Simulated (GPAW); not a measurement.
# A GW run on NaI (Fm-3m) in GPAW, with inputs changed

A base run on NaI (Fm-3m), then changed inputs.

Method: LDA and many-body steps on it, plane waves, in GPAW 26.7.0.

### Step 1. The structure

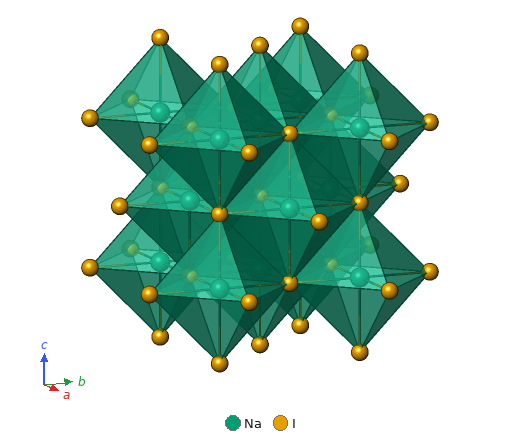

The starting structure, seen slightly off an axis (sodium teal, iodine orange). This picture shows the conventional cell, with its axes. Some periodic images of atoms are drawn too.

Structure file:

```xyz
2
Lattice="0.0000 3.2364 3.2364 3.2364 0.0000 3.2364 3.2364 3.2364 0.0000" Properties=species:S:1:pos:R:3 pbc="T T T"
Na    0.0000    0.0000    0.0000
I     3.2364    3.2364    3.2364
```

The cell and positions come from the Crystallography Open Database and are kept as given unless a step says otherwise. Spin-orbit coupling is left out unless a step names it.

### Step 2. Base

This step: GPAW 26.7.0; G0W0 on LDA, plane waves, PAW.

G0W0 replaces the xc potential by the self-energy, built once from these orbitals. Only a window of levels is corrected, while the sums run over the empty bands that the input names.

run.py

```python
import json
import numpy as np
from gpaw.mpi import world
from gpaw.response.g0w0 import G0W0

gw = G0W0('full.gpw',
    filename='gw',
    kpts=[0],
    bands=(5, 9),
    ecut=100,
    nbands=153,
    integrate_gamma='WS',
    mpa={'npoles': 4, 'wrange': [0, 40], 'varpi': 20.0, 'eta0': 0.01, 'eta_rest': 1.0, 'alpha': 1})
gw.calculate()
res = {mode: {k: v for k, v in r.items() if k != 'sigma_eskwn'}
       for mode, r in gw.all_results.items()}

if world.rank == 0:
    with open('result.json', 'w') as f:
        json.dump(res, f, default=lambda x: x.tolist())
```

Launch:

```sh
$ mpirun -n 4 gpaw python run.py
```

Numbers of over 12 decimals in the logs are rounded to 6 here.

Log:

```text
Using integrator: PointIntegrator
FrequencyGridDescriptor(from 0.000+0.010j to 40.000+20.000j eV, 8 points)
Nonperiodic BCs:  [False False False]
Using integrator: PointIntegrator
FrequencyGridDescriptor(from 0.000+0.010j to 40.000+20.000j eV, 8 points)
Nonperiodic BCs:  [False False False]
  ___  _ _ _
 |   || | | |
 | | || | | |
 |__ ||_____|
 |___|

BZ k-points: Symmetries present (total): 48

  [... matrices ...]
64 k-points: 4 x 4 x 4 Monkhorst-Pack grid + [1/8,1/8,1/8]
8 k-points in the irreducible part of the Brillouin zone
       k-points in crystal coordinates                weights
   0:     0.00000000    0.00000000    0.00000000          1/64
   1:     0.25000000    0.25000000    0.00000000          6/64
   2:     0.25000000    0.25000000    0.25000000          8/64
   3:     0.50000000    0.25000000   -0.25000000          6/64
   4:     0.50000000    0.25000000    0.25000000         12/64
   5:     0.50000000    0.50000000    0.00000000          3/64
   6:     0.50000000    0.50000000    0.25000000         24/64
   7:     0.50000000    0.50000000    0.50000000          4/64

Distributing spins, k-points and bands (1 x 1 x 4) over 4 processes
Number of blocks: 1

Quasi particle states:
k-points (IBZ indices): [0]
Band range: (5, 9)
  [... matrices ...]
Computational parameters:
Plane wave cut-off: 100 eV
Number of bands: 153
Coulomb cutoff: None
Broadening: 0.1 eV

fxc modes: GW
Kernel: RPA
Using multipole approximation:
  Number of poles: 4
  Energy range: Re(E[-1]) = 1.470 Hartree
  Imaginary range: Im(E[-1]) = 0.735 Hartree
  Imaginary shift: Im(E[1]) = 0.037 Hartree
  Imaginary Origin shift: Im(E[0])= 0.000 Hartree
Summing all q:

Calculating screened Coulomb potential
No Coulomb truncation
FrequencyGridDescriptor(from 0.000+0.010j to 40.000+20.000j eV, 8 points)
Removing empty qpoint cache files...

Calculating chi0 body with:
    Ground state adapter containing:
    Number of spins: 1
    Number of kpoints: 64
    Number of irreducible kpoints: 8
    Number of completely occupied states: 7
    Number of partially occupied states: 7
    Occupied states memory: 1.4765625 M / cpu

    Linear response parametrization:
    q_c: [0.0, 0.0, 0.0]
    Number of frequency points: 8
    Planewave cutoff: 100.0
    Number of bands: 153
    Number of planewaves: 169
    Broadening (eta): 1e-06
    comm.size: 4
    kncomm.size: 4
    blockcomm.size: 1

    Memory estimate of potentially large arrays:
        chi0_wGG: 3.486450 M / cpu
Integrating chi0 body.

Symmetries of q_c:
    Direct symmetries (Uq -> q): 48
    Indirect symmetries (TUq -> q): 0
In total 48 allowed symmetries.

  [... matrices ...]
8 groups of equivalent kpoints. 87.5% reduction.

Integral kind: response function
Integrating chi0 head and wings.

Symmetries of q_c:
    Direct symmetries (Uq -> q): 48
    Indirect symmetries (TUq -> q): 0
In total 48 allowed symmetries.

  [... matrices ...]
8 groups of equivalent kpoints. 87.5% reduction.

Integral kind: response function wings

Calculating chi0 body with:
    Ground state adapter containing:
    Number of spins: 1
    Number of kpoints: 64
    Number of irreducible kpoints: 8
    Number of completely occupied states: 7
    Number of partially occupied states: 7
    Occupied states memory: 1.4765625 M / cpu

    Linear response parametrization:
[... the further q-points ...]

Results:
f:      Occupation numbers
eps:     KS-eigenvalues [eV]
vxc:     KS vxc [eV]
exx:     Exact exchange [eV]
sigma:   Self-energies [eV]
dsigma:  Self-energy derivatives
Z:       Renormalization factors
qp:      QP-energies [eV]

k-point 0 (0): (0.000, 0.000, 0.000)                GW
band       f     eps     vxc     exx   sigma  dsigma       Z      qp
                                                                   GW
   5   1.000   0.450 -14.843 -17.553   1.390  -0.270   0.787  -0.589
   6   1.000   0.450 -14.843 -17.553   1.390  -0.270   0.787  -0.589
   7   0.000   3.795  -9.635  -5.434  -2.976  -0.208   0.828   4.808
   8   0.000   8.289  -8.164  -3.700  -3.393  -0.234   0.810   9.157
```

It took 39 s on 4 MPI ranks of Arm Neoverse V2, shared host; peak memory 1.2 GiB.

Numbers from this step:

* G0W0 gap on the points computed: 5.397 eV
* least direct G0W0 gap on the computed points: 5.397 eV
* Z at the valence top: 0.7874
* Z at the conduction bottom: 0.8278
* starting gap on the mesh: 3.345 eV
* k of the valence top: 0, 0, 0
* k of the conduction bottom: 0, 0, 0

The gap on the mesh goes from 3.34 eV to 5.40 eV, a correction of +2.05 eV.

### Step 3. Number of poles

Edit run.py of step 2 so:

```diff
@@ -12,3 +12,3 @@
     integrate_gamma='WS',
-    mpa={'npoles': 4, 'wrange': [0, 40], 'varpi': 20.0, 'eta0': 0.01, 'eta_rest': 1.0, 'alpha': 1})
+    mpa={'npoles': 3, 'wrange': [0, 30], 'varpi': 20.0, 'eta0': 0.01, 'eta_rest': 1.0, 'alpha': 1})
 gw.calculate()
```

Launch:

```sh
$ mpirun -n 4 gpaw python run.py
```

Log:

```text
Using integrator: PointIntegrator
FrequencyGridDescriptor(from 0.000+0.010j to 30.000+20.000j eV, 6 points)
Nonperiodic BCs:  [False False False]
Using integrator: PointIntegrator
FrequencyGridDescriptor(from 0.000+0.010j to 30.000+20.000j eV, 6 points)
Nonperiodic BCs:  [False False False]
  ___  _ _ _
 |   || | | |
 | | || | | |
 |__ ||_____|
 |___|

BZ k-points: Symmetries present (total): 48

  [... matrices ...]
64 k-points: 4 x 4 x 4 Monkhorst-Pack grid + [1/8,1/8,1/8]
8 k-points in the irreducible part of the Brillouin zone
       k-points in crystal coordinates                weights
   0:     0.00000000    0.00000000    0.00000000          1/64
   1:     0.25000000    0.25000000    0.00000000          6/64
   2:     0.25000000    0.25000000    0.25000000          8/64
[...]
6:     0.50000000    0.50000000    0.25000000         24/64
   7:     0.50000000    0.50000000    0.50000000          4/64

Distributing spins, k-points and bands (1 x 1 x 4) over 4 processes
Number of blocks: 1

Quasi particle states:
k-points (IBZ indices): [0]
Band range: (5, 9)
  [... matrices ...]
Computational parameters:
Plane wave cut-off: 100 eV
Number of bands: 153
Coulomb cutoff: None
Broadening: 0.1 eV

fxc modes: GW
Kernel: RPA
Using multipole approximation:
  Number of poles: 3
  Energy range: Re(E[-1]) = 1.102 Hartree
  Imaginary range: Im(E[-1]) = 0.735 Hartree
  Imaginary shift: Im(E[1]) = 0.037 Hartree
  Imaginary Origin shift: Im(E[0])= 0.000 Hartree
Summing all q:

Calculating screened Coulomb potential
No Coulomb truncation
FrequencyGridDescriptor(from 0.000+0.010j to 30.000+20.000j eV, 6 points)
Removing empty qpoint cache files...

Calculating chi0 body with:
    Ground state adapter containing:
    Number of spins: 1
    Number of kpoints: 64
    Number of irreducible kpoints: 8
    Number of completely occupied states: 7
    Number of partially occupied states: 7
    Occupied states memory: 1.4765625 M / cpu

    Linear response parametrization:
    q_c: [0.0, 0.0, 0.0]
    Number of frequency points: 6
    Planewave cutoff: 100.0
    Number of bands: 153
    Number of planewaves: 169
    Broadening (eta): 1e-06
    comm.size: 4
    kncomm.size: 4
    blockcomm.size: 1

    Memory estimate of potentially large arrays:
        chi0_wGG: 2.614838 M / cpu
Integrating chi0 body.

Symmetries of q_c:
    Direct symmetries (Uq -> q): 48
    Indirect symmetries (TUq -> q): 0
In total 48 allowed symmetries.

  [... matrices ...]
8 groups of equivalent kpoints. 87.5% reduction.

Integral kind: response function
Integrating chi0 head and wings.

Symmetries of q_c:
    Direct symmetries (Uq -> q): 48
    Indirect symmetries (TUq -> q): 0
In total 48 allowed symmetries.

  [... matrices ...]
8 groups of equivalent kpoints. 87.5% reduction.

Integral kind: response function wings

Calculating chi0 body with:
    Ground state adapter containing:
    Number of spins: 1
    Number of kpoints: 64
    Number of irreducible kpoints: 8
    Number of completely occupied states: 7
    Number of partially occupied states: 7
    Occupied states memory: 1.4765625 M / cpu

    Linear response parametrization:
[... the further q-points ...]

Results:
f:      Occupation numbers
eps:     KS-eigenvalues [eV]
vxc:     KS vxc [eV]
exx:     Exact exchange [eV]
sigma:   Self-energies [eV]
dsigma:  Self-energy derivatives
Z:       Renormalization factors
qp:      QP-energies [eV]

k-point 0 (0): (0.000, 0.000, 0.000)                GW
band       f     eps     vxc     exx   sigma  dsigma       Z      qp
                                                                   GW
   5   1.000   0.450 -14.843 -17.553   1.447  -0.271   0.787  -0.543
   6   1.000   0.450 -14.843 -17.553   1.447  -0.271   0.787  -0.543
   7   0.000   3.795  -9.635  -5.434  -2.952  -0.208   0.828   4.829
   8   0.000   8.289  -8.164  -3.700  -3.364  -0.232   0.812   9.182
```

Elapsed: 33 s, on 4 MPI ranks; peak memory 1.2 GiB.

Numbers from this step:

* G0W0 gap on the points computed: 5.372 eV
* least direct G0W0 gap on the computed points: 5.372 eV
* Z at the valence top: 0.7869
* Z at the conduction bottom: 0.8281
* starting gap on the mesh: 3.345 eV
* k of the valence top: 0, 0, 0
* k of the conduction bottom: 0, 0, 0

Against G0W0 in GPAW (4×4×4 mesh, 153 bands, screening to 100 eV, multipole), the gap moves by −0.025 eV.

### Step 4. Side by side

Times are wall times on 4 MPI ranks of Arm Neoverse V2, shared host, good to a factor of about two.

| run | mesh | bands | screening cutoff (eV) | DFT gap (eV) | gap on the mesh (eV) | direct (eV) | time |
| --- | --- | --- | --- | --- | --- | --- | --- |
| base | 4×4×4 | 153 | 100 | 3.345 | 5.397 | 5.397 | 39 s |
| number of poles | 4×4×4 | 153 | 100 | 3.345 | 5.372 | 5.372 | 33 s |

### Step 5. Summary of results

| Property | Result |
| --- | --- |
| base | 5.397 eV |
| number of poles | 5.372 eV |
| known limits | not at the basis limit; no spin-orbit coupling |

**Reading.** Number of poles: −0.025 eV against base. Bands and cutoff are finite, so the gap is not at the basis limit. The miss can reach some tenths of an eV and take either sign; the mesh is an error of its own. These stock PAW sets were not made for GW; the filled d or f shell of I lies in the frozen core, which bears on start and correction. In the G0W0 runs levels were corrected at 1 k point alone, so a gap called «on the mesh» is the least over those, and an edge elsewhere would be missed. The many-body steps are scalar-relativistic: spin-orbit coupling is not in them.

[Paths, hosts, dates, memory and timing lines, banners, echoed tables and standing remarks are left out of the program output.]

[Logs are printed without paths, hosts, clocks, repeated set-up lines and the standing remarks that a program may print on its own settings, such as how far it seeks lower states.]

[Runs of the session that timed out or met a known fault of the program may be left out.]

[Hosts, paths, dates, database ids (printed as entryN), source tags and the programs' standing remarks are cut or masked in the printed files.]
